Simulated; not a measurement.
System: MgCdS, space group P-6m2 (No. 187), 3 atoms in the cell.

```cif
data_structure
_symmetry_space_group_name_H-M 'P-6m2'
_symmetry_Int_Tables_number 187
_cell_length_a 4.5610
_cell_length_b 4.5610
_cell_length_c 3.6137
_cell_angle_alpha 90.000
_cell_angle_beta 90.000
_cell_angle_gamma 120.000
_cell_volume 65.10
loop_
_atom_site_label
_atom_site_type_symbol
_atom_site_symmetry_multiplicity
_atom_site_Wyckoff_symbol
_atom_site_fract_x
_atom_site_fract_y
_atom_site_fract_z
_atom_site_occupancy
Mg1 Mg 1 c 0.33333 0.66667 0.00000 1
Cd1 Cd 1 b 0.00000 0.00000 0.50000 1
S1 S 1 f 0.66667 0.33333 0.50000 1
```

Computed with an electronic-structure code: DFT PBE, scalar-relativistic, plane waves, PAW, no spin polarisation, 12×12×14 k mesh, 420 eV cutoff.

What does the calculation give for the electronic structure? The path is Γ–M–K–Γ–A–L–H–A|L–M|H–K.

A metal: 2 bands cross the Fermi level along this path. Bands cross the Fermi level on M–K, K–Γ, A–L, L–H, H–A, L–M and H–K, and not on Γ–M and Γ–A. At A the nearest levels lie 1.59 eV below and 0.73 eV above the Fermi level. The density of states at the Fermi level is about 0.8 per eV and cell (mean within 0.25 eV), or 0.27 per atom.

The structure is an invented one, so it need not be a known or stable phase.

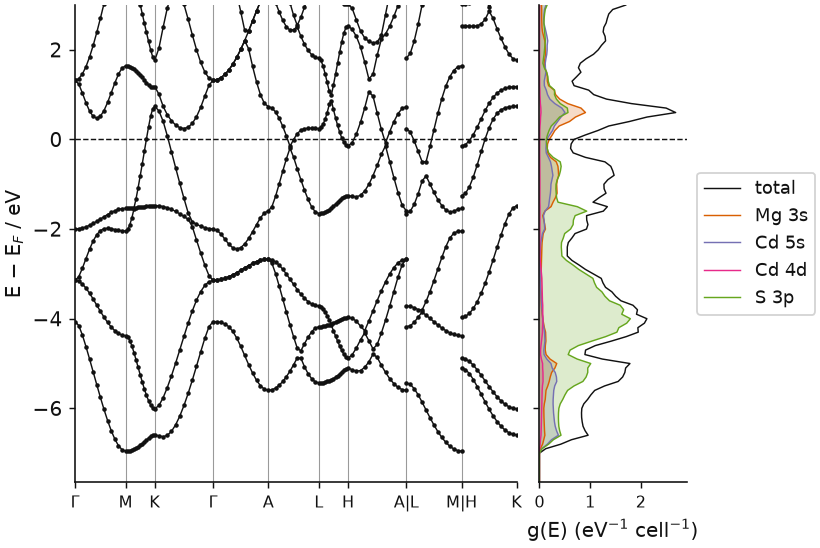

Band structure and density of states. Energies are counted from the Fermi level. The partial curves are projected on Löwdin-orthogonalised atomic shells; they sum to less than the total at higher energies, where shells without a projector contribute.

A run of the PBE single point behind this (3 atoms in its input) needed 85 s on one thread of Arm Neoverse V2, with a peak memory of 0.51 GiB. Command: `dft run input.yaml --threads 1 --pin off --max-ram 2560MiB --backend cpu --events-out ev --progress --plain --runs-dir out`. The host was shared, so the time is rough. The program was a development build.
